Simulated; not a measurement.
# Neighbours in LiCd, shell by shell

LiCd (space group Fd3̄m, No. 227), with a = 6.606 Å. Cell and atoms were relaxed with PBEsol.

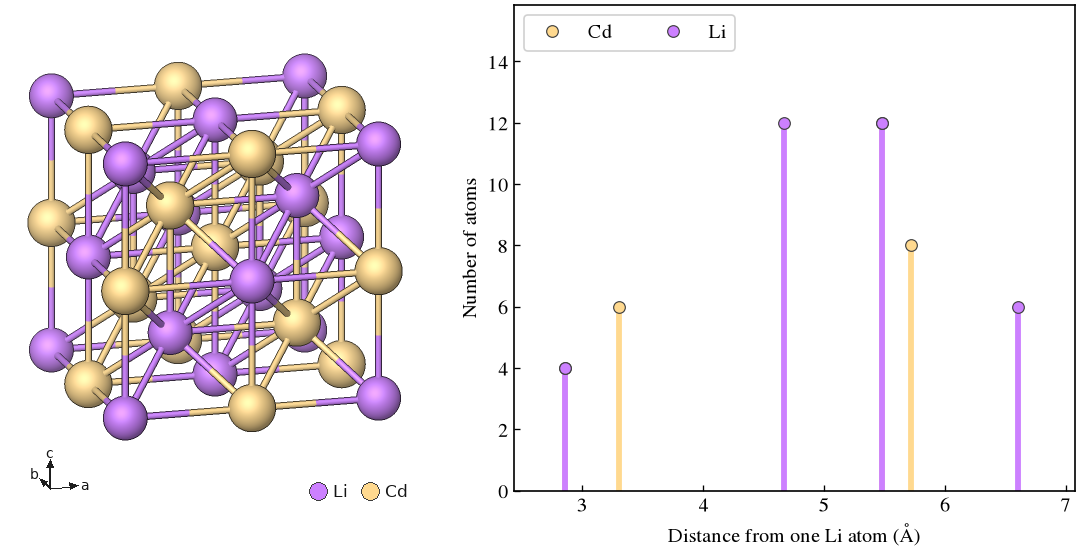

Counting outward from one Li, the atoms come in shells: 4 Cd at 2.86 Å, 4 Li at 2.86 Å, 6 Cd at 3.30 Å and 12 Li at 4.67 Å. A pair distribution function has its peaks at these distances, each broadened by the atoms' motion. The nearest other Li atoms lie 2.86 Å away, 1.00 times as far as the first shell.

```
distance (Å)  element  atoms
       2.861       Cd      4
       2.861       Li      4
       3.303       Cd      6
       4.671       Li     12
       5.478       Cd     12
       5.478       Li     12
       5.721       Cd      8
       6.606       Li      6
```

Whether LiCd takes this structure at room conditions isn't tested here.

Run time: 13 s on 4 threads of Arm Neoverse N1, shared host (cell relaxation, PBEsol, LiCd, 4 atoms, k-mesh 10×10×10, cutoff 420 eV).
